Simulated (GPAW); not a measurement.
**AlP (F-43m): refractive index against wavelength**

The refractive index of AlP (F-43m) below the direct gap (3.16 eV on the mesh) is read from one computed spectrum, n = √(Re ε).

Symmetry: F-43m, No. 216, cubic system. The conventional cell has a = 5.451 Å, b = 5.451 Å, c = 5.451 Å, α = 90.00°, β = 90.00°, γ = 90.00°. P on site c is surrounded by 4 Al at 2.36 Å. Al on site a is surrounded by 4 P at 2.36 Å.

Method: GPAW 26.7.0, LDA, RPA, k-mesh 11×11×11, local fields up to 50 eV, Lorentzian half width 0.15 eV.

Launch of the response step: `OMP_NUM_THREADS=1 python df.py`. The run took 48 s, its band step included, on 1 thread of Arm Neoverse V2 (shared host).

```tsv
wavelength (nm)	photon energy E (eV)	n
2000	0.620	2.8509
1550	0.800	2.8653
1310	0.946	2.8799
1064	1.165	2.9073
850	1.459	2.9556
700	1.771	3.0247
633	1.959	?
```

In the single-oscillator model n² − 1 = E₀E_d/(E₀² − E²), so 1/(n² − 1) = E₀/E_d − E²/(E₀E_d) is linear in E².

Working, on the rows shown:

| x = E² (eV²) | y = 1/(n² − 1) |
| --- | --- |
| 0.384302 | 0.140299 |
| 0.639837 | 0.138697 |
| 0.895757 | 0.137102 |
| 1.35784 | 0.134185 |
| 2.12762 | 0.129273 |
| 3.13716 | 0.122717 |

Means: x̄ = 1.4238, ȳ = 0.13371. Σ(x − x̄)(y − ȳ) = -0.03454, Σ(x − x̄)² = 5.409. Slope = -0.03454 / 5.409 = -0.006385; intercept = ȳ − slope · x̄ = 0.1428. Turned back into n, the line misses the rows shown by at most 0.0006.

Task: Predict the last column of the withheld row from the fit.

Result: At x = 3.8364 the line gives y = 0.11831, that is 3.0745. The run gave 3.0770, so the extrapolation is off by 0.0025, 1.1 % of the range in the table.

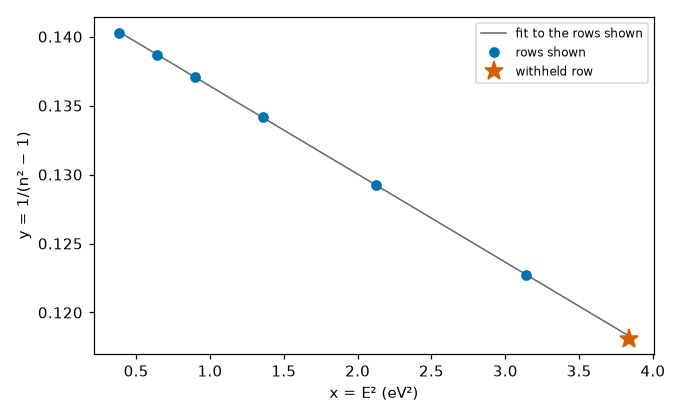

Refitted with all rows, the slope is -0.006428 and the intercept 0.14285. These give E₀ = √(intercept/−slope) = 4.71 eV and E_d = E₀/intercept = 33.0 eV; E₀ is 1.5 times the direct gap. The electronic limit at long wavelengths, without lattice vibrations, is n = √(1 + 1/intercept) = 2.829. The cell comes from an older database entry, whose edges can be off by a per cent or so. Excitons are left out; LDA gaps are as a rule too small. The values come from a sum over the points of one k-mesh and carry its error, which grows as the direct gap shrinks.

[Logs are printed without paths, hosts, clocks, repeated set-up lines and the standing remarks that a program may print on its own settings, such as how far it seeks lower states.]
